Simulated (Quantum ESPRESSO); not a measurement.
# Magnetic state of BaMn2P2 from several starts

Wanted: the moments of BaMn2P2 and the energy of each order that was tried.

Program: Quantum ESPRESSO 7.5. Level of theory: PBE; plane waves with GBRV 1.5 PBE potentials, no spin-orbit coupling. Results are calculated unless marked as measured.

**Measured values to reproduce.**

“Nature of the Magnetic Order in BaMn2As2” (2009, arxiv:0907.4094) quotes from earlier work for BaMn2P2, tetragonal ThCr2Si2-type (quoted from earlier work): moment (ordered moment per Mn) 4.2 ± 0.1 μB [literature value cited for comparison; measurement temperature and sample form not stated …].

## (1) The starting structure

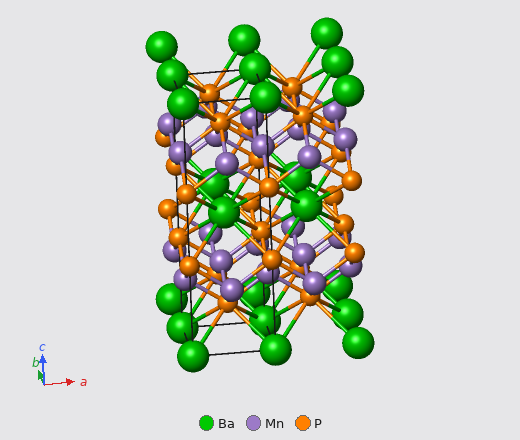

Start, viewed slightly off an axis; barium green, manganese light purple, phosphorus orange. 2×2×1 cells are drawn. This picture shows the conventional cell, with its axes. Some periodic images of atoms are drawn too.

The cell comes from the Crystallography Open Database.

## (2) Start 1: ferro ++

The signs are those of the starting moments on the seeded atoms, the atoms that are given a moment.

ASE passes magmoms on as starting_magnetization. pw.x reads values of 1 or more as Bohr magnetons; where all are smaller, it reads them as fractions of the valence charge.

The input, pw.py:

```python
from ase import Atoms
from ase.calculators.espresso import Espresso, EspressoProfile

atoms = Atoms(['Ba', 'Mn', 'Mn', 'P', 'P'],
    cell=[[-2.0185, 2.0185, 6.5305],
         [2.0185, -2.0185, 6.5305],
         [2.0185, 2.0185, -6.5305]],
    scaled_positions=[[0.0, 0.0, 0.0],
         [0.75, 0.25, 0.5],
         [0.25, 0.75, 0.5],
         [0.357, 0.357, 0.0],
         [0.643, 0.643, 0.0]],
    pbc=True,
    magmoms=[0.0, 3.5, 3.5, 0.0, 0.0])
input_data = {
    'control': {'calculation': 'scf', 'prefix': 'pwscf', 'outdir': './tmp', 'disk_io': 'nowf'},
    'system': {'ecutwfc': 40.0, 'ecutrho': 280.0, 'nbnd': 38, 'occupations': 'smearing', 'smearing': 'fd', 'degauss': 0.00734986, 'nspin': 2},
    'electrons': {'conv_thr': 1e-08, 'electron_maxstep': 150, 'mixing_beta': 0.3},
}
atoms.calc = Espresso(
    profile=EspressoProfile(command='mpirun -n 4 pw.x -nk 4', pseudo_dir='pseudo'),
    pseudopotentials={'Ba': 'ba_pbe_v1.uspp.F.UPF', 'Mn': 'mn_pbe_v1.5.uspp.F.UPF', 'P': 'p_pbe_v1.5.uspp.F.UPF'},
    input_data=input_data,
    kpts=(10, 10, 10),
    koffset=(0, 0, 0))
atoms.get_potential_energy()
energy = atoms.calc.results['free_energy']
print(f'free energy: {energy:.6f} eV')
print('site moments (muB):', atoms.get_magnetic_moments().round(3))
```

The input, espresso.pwi:

```
&CONTROL
   calculation      = 'scf'
   outdir           = './tmp'
   prefix           = 'pwscf'
   disk_io          = 'nowf'
   pseudo_dir       = 'pseudo'
/
&SYSTEM
   nbnd             = 38
   ecutwfc          = 40.0
   ecutrho          = 280.0
   occupations      = 'smearing'
   degauss          = 0.00734986
   smearing         = 'fd'
   nspin            = 2
   starting_magnetization(1) = 0.0
   starting_magnetization(2) = 3.5
   starting_magnetization(3) = 0.0
   ntyp             = 3
   nat              = 5
   ibrav            = 0
/
&ELECTRONS
   electron_maxstep = 150
   conv_thr         = 1e-08
   mixing_beta      = 0.3
/
&IONS
/
&CELL
/
&FCP
/
&RISM
/
ATOMIC_SPECIES
Ba  137.327 ba_pbe_v1.uspp.F.UPF
Mn  54.938044 mn_pbe_v1.5.uspp.F.UPF
P  30.973761998 p_pbe_v1.5.uspp.F.UPF

K_POINTS automatic
10 10 10  0 0 0

CELL_PARAMETERS angstrom
-2.01850000000000 2.01850000000000 6.53050000000000
2.01850000000000 -2.01850000000000 6.53050000000000
2.01850000000000 2.01850000000000 -6.53050000000000

ATOMIC_POSITIONS angstrom
Ba  0.0000000000 0.0000000000 0.0000000000  
Mn  -0.0000000000 2.0185000000 3.2652500000  
Mn  2.0185000000 0.0000000000 3.2652500000  
P  -0.0000000000 0.0000000000 4.6627770000  
P  -0.0000000000 0.0000000000 8.3982230000
```

Started as:

```console
> OMP_NUM_THREADS=1 python3 pw.py > pw.log
```

Log:

```text
free energy: -7128.927961 eV
site moments (muB): [ 0.008  2.669  2.669 -0.103 -0.103]

--- espresso.pwo ---
Program PWSCF v.7.5 starts

Warning: card &CELL ignored
Warning: card &FCP ignored
Warning: card &RISM ignored

     Message from routine setup:
     using ibrav=0 with symmetry is DISCOURAGED, use correct ibrav instead

     K-points division:     npool     =       4
     Subspace diagonalization in iterative solution of the eigenvalue problem:

     G-vector sticks info
     --------------------
     sticks:   dense  smooth     PW     G-vecs:    dense   smooth      PW
     Sum        2957    1685    601                56809    24581    5149

     Using Slab Decomposition

     bravais-lattice index     =            0
     lattice parameter (alat)  =      13.4683  a.u.
     unit-cell volume          =     718.2250 (a.u.)^3
     number of atoms/cell      =            5
     number of atomic types    =            3
     number of electrons       =        50.00
     number of Kohn-Sham states=           38
     kinetic-energy cutoff     =      40.0000  Ry
     charge density cutoff     =     280.0000  Ry
     scf convergence threshold =      1.0E-08
     mixing beta               =       0.3000
     number of iterations used =            8  plain     mixing
     Exchange-correlation=  SLA  PW   PBX  PBC
                           (   1   4   3   4   0   0   0)

     celldm(1)=  13.468341  celldm(2)=   0.000000  celldm(3)=   0.000000
     celldm(4)=   0.000000  celldm(5)=   0.000000  celldm(6)=   0.000000

     crystal axes: (cart. coord. in units of alat)
               a(1) = (  -0.283213   0.283213   0.916286 )
               a(2) = (   0.283213  -0.283213   0.916286 )
               a(3) = (   0.283213   0.283213  -0.916286 )

     reciprocal axes: (cart. coord. in units 2 pi/alat)
               b(1) = ( -0.000000  1.765454  0.545681 )
               b(2) = (  1.765454 -0.000000  0.545681 )
               b(3) = (  1.765454  1.765454  0.000000 )

     PseudoPot. # 1 for Ba read from file:
     ba_pbe_v1.uspp.F.UPF
     Pseudo is Ultrasoft + core correction, Zval = 10.0
     Generated by new atomic code, or converted to UPF format
     Using radial grid of  907 points,  7 beta functions with:
                l(1) =   0
                l(2) =   0
                l(3) =   1
                l(4) =   1
                l(5) =   2
                l(6) =   2
                l(7) =   3
     Q(r) pseudized with  6 coefficients,  rinner =    1.700   1.700   1.700
                                                       1.700   1.700   1.700
                                                       1.700

     PseudoPot. # 2 for Mn read from file:
     mn_pbe_v1.5.uspp.F.UPF
     Pseudo is Ultrasoft + core correction, Zval = 15.0
     Generated by new atomic code, or converted to UPF format
     Using radial grid of  859 points,  6 beta functions with:
                l(1) =   0
                l(2) =   0
                l(3) =   1
                l(4) =   1
                l(5) =   2
                l(6) =   2
     Q(r) pseudized with  8 coefficients,  rinner =    0.950   0.950   0.950
                                                       0.950   0.950

     PseudoPot. # 3 for P  read from file:
     p_pbe_v1.5.uspp.F.UPF
     Pseudo is Ultrasoft + core correction, Zval =  5.0
     Generated by new atomic code, or converted to UPF format
     Using radial grid of  903 points,  6 beta functions with:
                l(1) =   0
                l(2) =   0
                l(3) =   1
                l(4) =   1
                l(5) =   2
                l(6) =   2
     Q(r) pseudized with  8 coefficients,  rinner =    1.300   1.300   1.300
                                                       1.300   1.300

     atomic species   valence    mass     pseudopotential
     Ba               10.00   137.32700     Ba( 1.00)
     Mn               15.00    54.93804     Mn( 1.00)
     P                 5.00    30.97376     P ( 1.00)

     Starting magnetic structure
     atomic species   magnetization
     Ba              0.000
     Mn              0.233
     P               0.000

     16 Sym. Ops., with inversion, found

   Cartesian axes

     site n.     atom                  positions (alat units)
         1        Ba     tau(   1) = (   0.0000000   0.0000000   0.0000000  )
         2        Mn     tau(   2) = (  -0.0000000   0.2832132   0.4581431  )
         3        Mn     tau(   3) = (   0.2832132   0.0000000   0.4581431  )
         4        P      tau(   4) = (  -0.0000000   0.0000000   0.6542284  )
         5        P      tau(   5) = (  -0.0000000   0.0000000   1.1783442  )

     number of k points=   102  Fermi-Dirac smearing, width (Ry)=  0.0073

     Number of k-points >= 100: set verbosity='high' to print them.

     Dense  grid:    56809 G-vectors     FFT dimensions: (  72,  72,  72)

     Smooth grid:    24581 G-vectors     FFT dimensions: (  60,  60,  60)

     Check: negative core charge=   -0.000025
     Generating pointlists ...
     new r_m :   0.1974 (alat units)  2.6592 (a.u.) for type    1
     new r_m :   0.1421 (alat units)  1.9138 (a.u.) for type    2
     new r_m :   0.1421 (alat units)  1.9138 (a.u.) for type    3

     Initial potential from superposition of free atoms

     starting charge      48.9845, renormalised to      50.0000

     negative rho (up, down):  4.827E-02 4.829E-02
     Starting wfcs are   47 randomized atomic wfcs

     Self-consistent Calculation

     iteration #  1     ecut=    40.00 Ry     beta= 0.30
     Davidson diagonalization with overlap
     ethr =  1.00E-02,  avg # of iterations =  3.9

     negative rho (up, down):  4.635E-02 4.638E-02

     total energy              =    -523.41043083 Ry
     estimated scf accuracy    <       1.93950448 Ry

     total magnetization       =     5.29 Bohr mag/cell
     absolute magnetization    =     5.64 Bohr mag/cell

     iteration #  2     ecut=    40.00 Ry     beta= 0.30
     Davidson diagonalization with overlap
     ethr =  3.88E-03,  avg # of iterations =  2.4

     negative rho (up, down):  4.600E-02 4.605E-02

     total energy              =    -523.46492501 Ry
     estimated scf accuracy    <       4.42942099 Ry

     total magnetization       =     4.08 Bohr mag/cell
     absolute magnetization    =     4.92 Bohr mag/cell

     iteration #  3     ecut=    40.00 Ry     beta= 0.30
     Davidson diagonalization with overlap
     ethr =  3.88E-03,  avg # of iterations =  1.4

     negative rho (up, down):  4.461E-02 4.475E-02

     total energy              =    -523.94684441 Ry
     estimated scf accuracy    <       0.11294457 Ry

     total magnetization       =     5.77 Bohr mag/cell
     absolute magnetization    =     6.21 Bohr mag/cell

     [... further iterations left out ...]

     iteration # 13     ecut=    40.00 Ry     beta= 0.30
     Davidson diagonalization with overlap
     ethr =  2.95E-09,  avg # of iterations =  3.8

     negative rho (up, down):  4.296E-02 4.332E-02

     total energy              =    -523.96658550 Ry
     estimated scf accuracy    <       0.00000121 Ry

     total magnetization       =     5.51 Bohr mag/cell
     absolute magnetization    =     6.18 Bohr mag/cell

     iteration # 14     ecut=    40.00 Ry     beta= 0.30
     Davidson diagonalization with overlap
     ethr =  2.42E-09,  avg # of iterations =  1.6

     negative rho (up, down):  4.296E-02 4.331E-02

     total energy              =    -523.96658251 Ry
     estimated scf accuracy    <       0.00000064 Ry

     total magnetization       =     5.50 Bohr mag/cell
     absolute magnetization    =     6.17 Bohr mag/cell

     iteration # 15     ecut=    40.00 Ry     beta= 0.30
     Davidson diagonalization with overlap
     ethr =  1.28E-09,  avg # of iterations =  3.2

     negative rho (up, down):  4.296E-02 4.331E-02

     total energy              =    -523.96658649 Ry
     estimated scf accuracy    <       0.00000007 Ry

     total magnetization       =     5.48 Bohr mag/cell
     absolute magnetization    =     6.15 Bohr mag/cell

     iteration # 16     ecut=    40.00 Ry     beta= 0.30
     Davidson diagonalization with overlap
     ethr =  1.33E-10,  avg # of iterations =  3.1

     negative rho (up, down):  4.296E-02 4.331E-02

     Magnetic moment per site  (integrated on atomic sphere of radius R)
     atom   1 (R=0.197)  charge=  7.9011  magn=  0.0078
     atom   2 (R=0.142)  charge= 13.1160  magn=  2.6687
     atom   3 (R=0.142)  charge= 13.1160  magn=  2.6687
     atom   4 (R=0.142)  charge=  3.0536  magn= -0.1028
     atom   5 (R=0.142)  charge=  3.0536  magn= -0.1028

     End of self-consistent calculation

     Number of k-points >= 100: set verbosity='high' to print the bands.

     the Fermi energy is    10.3091 ev

!    total energy              =    -523.96658662 Ry
     estimated scf accuracy    <          6.9E-09 Ry
     smearing contrib. (-TS)   =      -0.01291219 Ry
     internal energy E=F+TS    =    -523.95367444 Ry

     The total energy is F=E-TS. E is the sum of the following terms:
     one-electron contribution =    -369.39611383 Ry
     hartree contribution      =     203.24154398 Ry
     xc contribution           =     -92.70425031 Ry
     ewald contribution        =    -265.09485429 Ry

     total magnetization       =     5.49 Bohr mag/cell
     absolute magnetization    =     6.15 Bohr mag/cell

     convergence has been achieved in  16 iterations

=------------------------------------------------------------------------------=
   JOB DONE.
=------------------------------------------------------------------------------=
```

Elapsed: 7.6 min, on 4 MPI ranks of Arm Neoverse V1, shared host; peak memory 1.2 GiB.

Spin moment in the atom's sphere by atom:

```
atom  spin moment in the atom's sphere (μB)
 Ba1                                   0.01
 Mn2                                   2.67
 Mn3                                   2.67
  P4                                  -0.10
  P5                                  -0.10
```

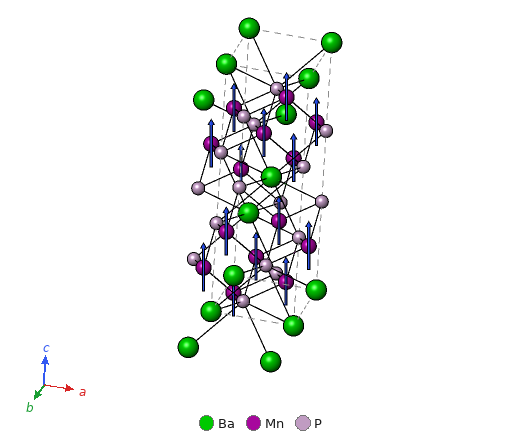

Spin moment in the atom's sphere as arrows, the longest 2.67 μB. Up and down stand for the sign. Arrows give size and sign along the axis of quantisation, drawn up and down the page. 1×2×1 conventional cells are drawn. Some periodic images of atoms are drawn too.

This step gave:

```
smearing term TS       : 0.1757 eV
magnetization          : 5.485 μB
absolute magnetization : 6.152 μB
final state            : ferromagnetic
```

(Continued in part 2 of 2.)

[Logs and program files are shortened in this print: banners, set-up blocks, solver, clock and traceback lines can be left out without a mark of their own.]

[Logs are printed without paths, hosts, clocks, repeated set-up lines and the standing remarks that a program may print on its own settings, such as how far it seeks lower states.]

[Hosts, paths, dates, database ids (printed as entryN), source tags and the programs' standing remarks are cut or masked in the printed files.]

[Where a cell is said to come from a database of computed structures, the database is the Materials Project.]
